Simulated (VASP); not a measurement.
# LaAsRuO with LDA: from relaxation to properties, part 2 of 8

Wanted: the relaxed cell of LaAsRuO and its properties. The start is a computed cell from the Materials Project.

VASP 6.6.1; LDA, no spin polarisation; plane waves and PAW (La, As, Ru_pv, O).

Still holding for the runs below: This run has no spin polarisation, although Ru can carry a moment. The k-mesh is coarse for a metal.

So far. Step 2 (Full relaxation (LDA)): It ends with a largest force of 0.007 eV/Å and a pressure of -0.07 GPa.

## (3) Second relaxation

The basis stayed that of the start cell while the cell moved. A rerun from the cell reached resets it; the error of the finite cutoff stays.

Input file INCAR:

```
SYSTEM = LaAsRuO
PREC = Accurate
ENCUT = 520
EDIFF = 1E-06
NELM = 100
ISMEAR = 0
SIGMA = 0.05
LREAL = .FALSE.
ALGO = Normal
GGA = CA
NBANDS = 44
LASPH = .TRUE.
LORBIT = 11
LWAVE = .FALSE.
LCHARG = .FALSE.
KPAR = 4
IBRION = 2
NSW = 60
ISIF = 3
EDIFFG = -0.01
```

Input file POSCAR:

```
LaAsRuO
1.0
    4.0805177446      0.0000000000      0.0000000000
    0.0000000000      4.0805177446      0.0000000000
    0.0000000000      0.0000000000      8.7125498429
La As Ru O
2 2 2 2
Direct
    0.0000000000      0.5000000000      0.7903688671
    0.5000000000      0.0000000000      0.2096311329
    0.0000000000      0.5000000000      0.4321408285
    0.5000000000      0.0000000000      0.5678591715
    0.0000000000      0.0000000000      0.0000000000
    0.5000000000      0.5000000000      0.0000000000
    0.0000000000      0.0000000000      0.5000000000
    0.5000000000      0.5000000000      0.5000000000
```

Input file KPOINTS:

```
Automatic mesh
0
Gamma
6 6 3
0 0 0
```

Potentials, in the order of the species: La, As, Ru_pv and O (LDA family, release 64).

On the command line:

```
$ mpirun -np 4 vasp_std
```

The program printed:

```text
[... set-up lines as in an earlier step ...]
 entering main loop
       N       E                     dE             d eps       ncg     rms          rms(c)
DAV:   1     0.930924871676E+03    0.93092E+03   -0.31382E+04  1920   0.239E+03
DAV:   2     0.140651407831E+03   -0.79027E+03   -0.76441E+03  2040   0.497E+02
DAV:   3    -0.190338699722E+02   -0.15969E+03   -0.15416E+03  2544   0.232E+02
DAV:   4    -0.564635225208E+02   -0.37430E+02   -0.36340E+02  3244   0.756E+01
DAV:   5    -0.612578649244E+02   -0.47943E+01   -0.47054E+01  3368   0.285E+01    0.154E+01
DAV:   6    -0.582816919904E+02    0.29762E+01   -0.85621E+01  2704   0.223E+01    0.137E+01
DAV:   7    -0.571179248151E+02    0.11638E+01   -0.32844E+01  2984   0.284E+01    0.779E+00
DAV:   8    -0.562651498840E+02    0.85277E+00   -0.82954E+00  3264   0.135E+01    0.325E+00
DAV:   9    -0.562342989268E+02    0.30851E-01   -0.86310E-01  2912   0.432E+00    0.120E+00
DAV:  10    -0.562101851161E+02    0.24114E-01   -0.18348E-01  3104   0.262E+00    0.295E-01
DAV:  11    -0.562113610995E+02   -0.11760E-02   -0.17438E-02  3072   0.701E-01    0.201E-01
DAV:  12    -0.562110001272E+02    0.36097E-03   -0.22185E-03  3136   0.284E-01    0.496E-02
DAV:  13    -0.562109919002E+02    0.82271E-05   -0.37072E-04  3168   0.114E-01    0.230E-02
DAV:  14    -0.562109929399E+02   -0.10398E-05   -0.36430E-05  3312   0.337E-02    0.954E-03
DAV:  15    -0.562109929823E+02   -0.42341E-07   -0.17310E-06  1656   0.112E-02
   1 F= -.56210993E+02 E0= -.56207876E+02  d E =-.562110E+02
 curvature:   0.00 expect dE= 0.000E+00 dE for cont linesearch  0.000E+00
 trial: gam= 0.00000 g(F)=  0.751E-05 g(S)=  0.523E-04 ort = 0.000E+00 (trialstep = 0.100E+01)
 search vector abs. value=  0.598E-04
 reached required accuracy - stopping structural energy minimisation
```

Wall time 26 s (4 MPI ranks of Intel Xeon 6975P-C (Granite Rapids), shared host); peak memory 1.1 GiB; 82 s of CPU time.

From OUTCAR (step 3):

```text
  LATTYP: Found a simple tetragonal cell.
 ALAT       =     4.0805177446
 C/A-ratio  =     2.1351579354

 Found     20 irreducible k-points:

   dimension x,y,z NGX =    30 NGY =   30 NGZ =   70
   dimension x,y,z NGXF=    60 NGYF=   60 NGZF=  140

   ENCUT  =  520.0 eV  38.22 Ry    6.18 a.u.   7.59  7.59 16.20*2*pi/ulx,y,z

   NELECT =      72.0000    total number of electrons

 E-fermi :   8.2777

 k-point     1 :       0.0000    0.0000    0.0000
  band No.  band energies     occupation
    ...
     31       6.3083      2.00000
     32       7.2618      2.00000
     33       7.8436      2.00000
     34       7.8576      2.00000
     35       7.8576      2.00000
     36       8.6336      0.00000
     37       9.7308      0.00000
     38      10.0572      0.00000
     39      10.0572      0.00000
     40      10.3051      0.00000
    ...

 k-point     2 :       0.1667    0.0000    0.0000
  band No.  band energies     occupation
    ...
     31       6.5301      2.00000
     32       7.1655      2.00000
     33       7.5801      2.00000
     34       7.6712      2.00000
     35       8.2115      1.93897
     36       8.5466      0.00000
     37       9.1596      0.00000
     38       9.5970      0.00000
     39       9.7267      0.00000
     40       9.9701      0.00000
    ...

  Total       -0.0475370     -0.0475370     -0.0644656      0.0000000     -0.0000000      0.0000000
  in kB       -0.5250086     -0.5250086     -0.7119713      0.0000000     -0.0000000      0.0000000
  external PRESSURE =      -0.5873295 kB  Pullay stress =       0.0000000 kB

  energy-cutoff  :      520.00
  volume of cell :      145.07
      direct lattice vectors                 reciprocal lattice vectors
     4.080517745  0.000000000  0.000000000     0.245066941  0.000000000  0.000000000
     0.000000000  4.080517745  0.000000000     0.000000000  0.245066941  0.000000000
     0.000000000  0.000000000  8.712549843     0.000000000  0.000000000  0.114776962

 POSITION                                       TOTAL-FORCE (eV/Angst)
 -----------------------------------------------------------------------------------
      0.00000      2.04026      6.88613        -0.000000     -0.000000     -0.006316
      2.04026      0.00000      1.82642         0.000000      0.000000      0.006316
      0.00000      2.04026      3.76505         0.000000      0.000000     -0.006163
      2.04026      0.00000      4.94750         0.000000      0.000000      0.006163
      0.00000      0.00000      0.00000         0.000000     -0.000000      0.000000
      2.04026      2.04026      0.00000        -0.000000      0.000000      0.000000
      0.00000      0.00000      4.35627         0.000000      0.000000      0.000000
      2.04026      2.04026      4.35627         0.000000     -0.000000      0.000000
 -----------------------------------------------------------------------------------
    total drift:                                0.000000      0.000000      0.000000

  FREE ENERGIE OF THE ION-ELECTRON SYSTEM (eV)
  ---------------------------------------------------
  free  energy   TOTEN  =       -56.2109929823 eV

  energy  without entropy=      -56.2047597657  energy(sigma->0) =      -56.20787637

 total charge
# of ion       s       p       d       f       tot
--------------------------------------------------
    1        2.060   5.538   1.016   0.312   8.925
    2        2.060   5.538   1.016   0.312   8.925
    3        1.362   1.209   0.091   0.000   2.662
    4        1.362   1.209   0.091   0.000   2.662
    5        0.384   6.086   6.322   0.000  12.792
    6        0.384   6.086   6.322   0.000  12.792
    7        1.613   3.305   0.000   0.000   4.918
    8        1.613   3.305   0.000   0.000   4.918
--------------------------------------------------
tot         10.838  32.275  14.857   0.625  58.595

[... 5 parts as in an earlier step ...]

[... 6 further parts left out ...]
```

CONTCAR:

```
LaAsRuO
   1.00000000000000
     4.0805177445999998    0.0000000000000000    0.0000000000000000
     0.0000000000000000    4.0805177445999998    0.0000000000000000
     0.0000000000000000    0.0000000000000000    8.7125498428999997
  La              As              Ru              O
     2     2     2     2
Direct
     0.0000000000000000    0.5000000000000000    0.7903688670999998
     0.5000000000000000    0.0000000000000000    0.2096311329000002
     0.0000000000000000    0.5000000000000000    0.4321408285000032
     0.5000000000000000    0.0000000000000000    0.5678591714999968
     0.0000000000000000    0.0000000000000000    0.0000000000000000
     0.5000000000000000    0.5000000000000000    0.0000000000000000
     0.0000000000000000    0.0000000000000000    0.5000000000000000
     0.5000000000000000    0.5000000000000000    0.5000000000000000
```

Little changed from the start: no atom moved by 0.005 Å and no cell edge by 0.1 %.

Numbers from this step:

```
free energy (TOTEN)             : -56.2110 eV
energy at zero smearing         : -56.2079 eV
pressure                        : -0.05873 GPa
SCF cycles over all ionic steps : 15
```

It ends with a largest force of 0.006 eV/Å and a pressure of -0.06 GPa. The volume moved by under 0.01 %: the run met its threshold at the first step.

## (4) Density, ELF and potential (LDA)

A single point on the relaxed cell gives a clean self-consistent state, with density, ELF and potential written out.

Changes to INCAR since step 3:

```diff
@@ -14,7 +14,5 @@
 LWAVE = .FALSE.
-LCHARG = .FALSE.
-KPAR = 4
-IBRION = 2
-NSW = 60
-ISIF = 3
-EDIFFG = -0.01
+LCHARG = .TRUE.
+ISIF = 2
+LELF = .TRUE.
+LVHAR = .TRUE.
```

POSCAR is that of step 3.

KPOINTS is that of step 3.

On the command line:

```
$ mpirun -np 4 vasp_std
```

The program printed:

```text
[banner, memory and clock lines left out]
running    4 mpi-ranks, on    1 nodes
 distrk:  each k-point on    4 cores,    1 groups
 distr:  one band on    1 cores,    4 groups

 POSCAR found type information on POSCAR LaAsRuO
 POSCAR found :  4 types and       8 ions
 LDA part: xc-table for (Slater(with rela. corr.)+CA(PZ))
 , standard interpolation
 POSCAR, INCAR and KPOINTS ok, starting setup
 FFT: planning ... GRIDC
 FFT: planning ... GRID_SOFT
 FFT: planning ... GRID
 WAVECAR not read
 entering main loop
       N       E                     dE             d eps       ncg     rms          rms(c)
DAV:   1     0.930924871680E+03    0.93092E+03   -0.31382E+04  1920   0.239E+03
[... 1 cycle as in an earlier step ...]
DAV:   3    -0.190338699720E+02   -0.15969E+03   -0.15416E+03  2544   0.232E+02
DAV:   4    -0.564635225196E+02   -0.37430E+02   -0.36340E+02  3244   0.756E+01
DAV:   5    -0.612578649252E+02   -0.47943E+01   -0.47054E+01  3368   0.285E+01    0.154E+01
DAV:   6    -0.582816919914E+02    0.29762E+01   -0.85621E+01  2704   0.223E+01    0.137E+01
DAV:   7    -0.571179248139E+02    0.11638E+01   -0.32844E+01  2984   0.284E+01    0.779E+00
DAV:   8    -0.562651498851E+02    0.85277E+00   -0.82954E+00  3264   0.135E+01    0.325E+00
DAV:   9    -0.562342989275E+02    0.30851E-01   -0.86310E-01  2912   0.432E+00    0.120E+00
DAV:  10    -0.562101851172E+02    0.24114E-01   -0.18348E-01  3104   0.262E+00    0.295E-01
DAV:  11    -0.562113611000E+02   -0.11760E-02   -0.17438E-02  3072   0.701E-01    0.201E-01
DAV:  12    -0.562110001282E+02    0.36097E-03   -0.22185E-03  3136   0.284E-01    0.496E-02
DAV:  13    -0.562109919015E+02    0.82267E-05   -0.37072E-04  3168   0.114E-01    0.230E-02
DAV:  14    -0.562109929400E+02   -0.10385E-05   -0.36430E-05  3312   0.337E-02    0.954E-03
DAV:  15    -0.562109929819E+02   -0.41872E-07   -0.17310E-06  1656   0.112E-02
   1 F= -.56210993E+02 E0= -.56207876E+02  d E =-.623322E-02
```

The job ended after 28 s (4 MPI ranks; peak memory 0.75 GiB; 86 s of CPU time).

OUTCAR, selected parts (step 4):

```text
 Found     20 irreducible k-points:

   NELECT =      72.0000    total number of electrons

 E-fermi :   8.2777

  Total       -0.0475370     -0.0475370     -0.0644656      0.0000000     -0.0000000      0.0000000
  in kB       -0.5250086     -0.5250086     -0.7119718      0.0000000     -0.0000000      0.0000000
  external PRESSURE =      -0.5873297 kB  Pullay stress =       0.0000000 kB

 POSITION                                       TOTAL-FORCE (eV/Angst)
 -----------------------------------------------------------------------------------
      0.00000      2.04026      6.88613         0.000000      0.000000     -0.006316
      2.04026      0.00000      1.82642         0.000000     -0.000000      0.006316
      0.00000      2.04026      3.76505         0.000000     -0.000000     -0.006163
      2.04026      0.00000      4.94750         0.000000      0.000000      0.006163
      0.00000      0.00000      0.00000         0.000000      0.000000      0.000000
      2.04026      2.04026      0.00000         0.000000     -0.000000      0.000000
      0.00000      0.00000      4.35627         0.000000     -0.000000      0.000000
      2.04026      2.04026      4.35627         0.000000      0.000000      0.000000
 -----------------------------------------------------------------------------------
    total drift:                                0.000000      0.000000      0.000000

  FREE ENERGIE OF THE ION-ELECTRON SYSTEM (eV)
  ---------------------------------------------------
  free  energy   TOTEN  =       -56.2109929819 eV

  energy  without entropy=      -56.2047597653  energy(sigma->0) =      -56.20787637

[... 17 parts as in an earlier step ...]
```

Numbers from this step:

```yaml
scf_cycles: 15
```

Valence electrons inside each PAW sphere by angular momentum. Sphere charges, by row:

```csv
atom,s (e),p (e),d (e),f (e),tot (e)
La1,2.06,5.538,1.016,0.312,8.925
La2,2.06,5.538,1.016,0.312,8.925
As3,1.362,1.209,0.091,0,2.662
As4,1.362,1.209,0.091,0,2.662
Ru5,0.384,6.086,6.322,0,12.79
Ru6,0.384,6.086,6.322,0,12.79
O7,1.613,3.305,0,0,4.918
O8,1.613,3.305,0,0,4.918
```

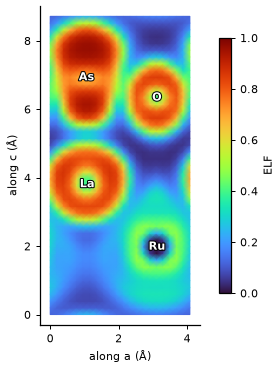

ELF in the ac plane at fractional y = 0.000, with atoms of La and As and Ru and O within 0.2 Å of it. It is the smooth field of the valence electrons, not physical close to the nuclei. The map starts off the cell's origin, so that atoms lie inside it.

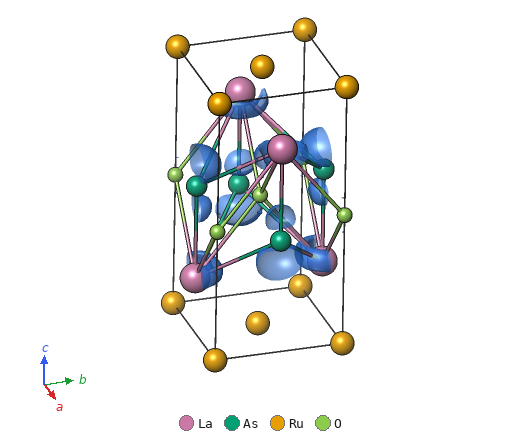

Surface of ELF = 0.85.

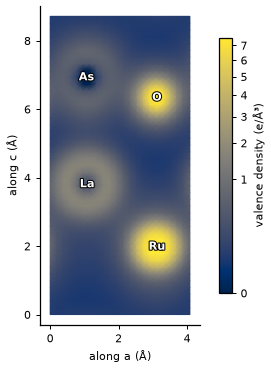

Valence density in the ac plane at fractional y = 0.000, with atoms of La and As and Ru and O within 0.2 Å of it. It is the smooth field of the valence electrons, not physical close to the nuclei. The map starts off the cell's origin, so that atoms lie inside it. The colour scale is stretched toward low values.

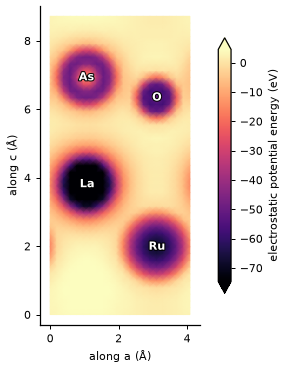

Electrostatic potential energy in the ac plane at fractional y = 0.000, with atoms of La and As and Ru and O within 0.2 Å of it. With pseudopotentials it is smooth inside the atoms' cores, unlike the true potential. The map starts off the cell's origin, so that atoms lie inside it.

In this run the pressure is -0.06 GPa, small enough to go on.

(Continued in part 3 of 8.)

[Lines on the potential files, build, host, timing and source positions are cut from VASP's logs without a mark.]

[Logs are printed without paths, hosts, clocks, repeated set-up lines and the standing remarks that a program may print on its own settings, such as how far it seeks lower states.]

[Hosts, paths, dates, database ids (printed as entryN), source tags and the programs' standing remarks are cut or masked in the printed files.]

[A measured line is paired with the nearest computed mode of its activity, which favours agreement.]

[In band tables of VASP the shares of atoms and orbitals are scaled to a sum of 1 inside the atoms' spheres.]
